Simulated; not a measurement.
# SbAsF2: a trial structure relaxed

Where does this trial cell of SbAsF2 go when cell and atoms are let free?

Computed with an electronic-structure code (DFT PBE, scalar-relativistic, plane waves, PAW, unless a step's input says otherwise).

### Step 1. Starting point

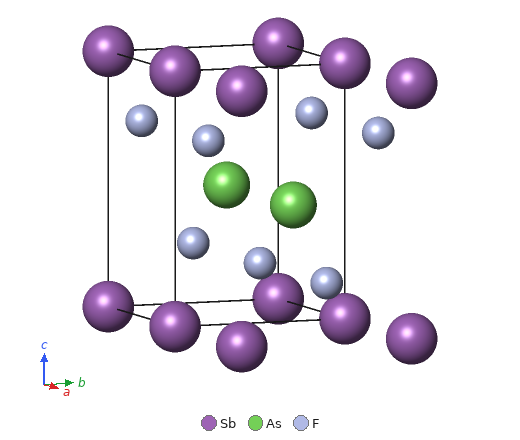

Start, viewed slightly off an axis; antimony purple, arsenic green, fluorine light blue. 2×1×1 cells are drawn. Atoms on the faces are drawn again on the opposite ones.

Coordinates:

```xyz
4
Lattice="4.1145 0.0000 0.0000 0.0000 4.1145 0.0000 0.0000 0.0000 5.7970" Properties=species:S:1:pos:R:3 pbc="T T T"
Sb    0.0000    0.0000    0.0000
As    2.0573    2.0573    2.8985
F     0.0000    2.0573    1.3528
F     2.0573    0.0000    4.4442
```

Recipe of the guess: species swapped into a database cell of AlInSb2 (P-4m2, No. 115), with Sb on the Al sites, As on the In sites and F on the Sb sites. Its size is a rough estimate.

### Step 2. A first look at the guess

input.yaml

```yaml
crystal:
  lattice:
    - [4.11451133, 0.0, 0.0]
    - [0.0, 4.11451133, 0.0]
    - [0.0, 0.0, 5.79701399]
  atoms:
    - { symbol: Sb, position: [0.0, 0.0, 0.0] }
    - { symbol: As, position: [0.5, 0.5, 0.5] }
    - { symbol: F, position: [0.0, 0.5, 0.23336537] }
    - { symbol: F, position: [0.5, 0.0, 0.76663463] }
basis:
  ecutwfc: 420
kpoints:
  mp_grid: { grid: [4, 4, 4] }
hamiltonian:
  xc: pbe
scf:
  occupations: { method: gaussian, width: 0.1 }
  lower_state_search: "off"
output:
  forces: true
  stress: true
  eigenvalues: true
```

Run with:

```sh
> dft run input.yaml --threads 1 --pin off --max-ram 2560MiB --backend cpu --events-out ev --progress --plain --runs-dir out
```

Output, cut to the lines that bear on the results:

```text
[...]
SCF converged after 7 iterations
Free energy (F): -12952.888198 eV
[...]
E sigma→0 (E₀):  -12952.880189 eV
Entropy (-TS):   -0.016018 eV (-4.005 meV/atom)
Fermi energy:    4.891719 eV
[...]
--- Forces (eV/Å), atoms counted from 1 ---
  atom   1  Sb    -0.00000000     0.00000000     0.00000000
  atom   2  As    -0.00000000     0.00000000     0.00000000
  atom   3  F     -0.00000000     0.00000000    -0.44954125
  atom   4  F     -0.00000000     0.00000000     0.44954125
[...]
--- Stress (GPa, compression-positive) ---
       -4.098072       0.000000      -0.000000
        0.000000      -4.098072       0.000000
        0.000000       0.000000      -5.256416
  P = ⅓ Tr σ = -4.4842 GPa (-44.842 kbar)
--- Band table (eV; the first three rows and the last of 18) ---
  k-point 0: bands = ["-31.5400", "-31.5384", "-31.5241", "-31.5241", "-31.5216", "-25.2766", "-25.2665", "-25.2423", "-25.2402", "-25.2402", "-18.6938", "-18.5815", "-5.3172", "-4.3997", "-0.8996", "-0.8996", "-0.2385", "-0.1660", "-0.1660", "0.9534", "3.3868", "5.8509", "5.8509", [...]
[...]
```

Run time: 3.4 s. Hardware: 1 thread of Arm Neoverse V2, shared host; peak memory 0.32 GiB.

Read-out: pressure -4.5 GPa, largest force 0.45 eV/Å, gap on this mesh none (metal). A cheap, loose relaxation comes first.

[end of part 1 of 3]
